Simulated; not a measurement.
# Energy along a hop: V_O in NbInO₄

An O vacancy in NbInO₄ (P2/c), in a supercell of 48 atoms with charge +2. A path for an O atom between two relaxed sites was found by the nudged elastic band method with three images, the highest of which climbs to the saddle (PBEsol). Points are images; the line only guides the eye.

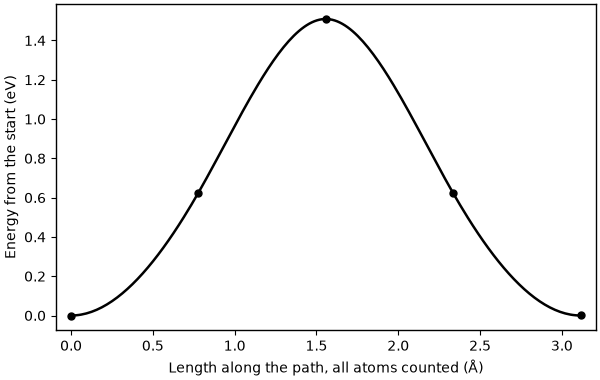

The barrier is 1.51 eV, the same both ways to within 0.01 eV. At the highest image the moving O atom is 2.11 Å from its nearest neighbour, an In atom, against 1.92 Å from a Nb atom at the start. With an assumed attempt frequency of 10¹³ per second, that means about 3100 hops per second at 800 K. Charged cells stand in a uniform background.

Values given without a source come from calculations.

Cost of the run (nudged elastic band, PBEsol, Nb8In8O31, 47 atoms, charge +2, k-mesh 1×1×1, cutoff 420 eV): 7.6 s of wall time on 1 × NVIDIA GB200 (shared by up to 2 runs) with 32 threads of Arm Neoverse V2, shared host.
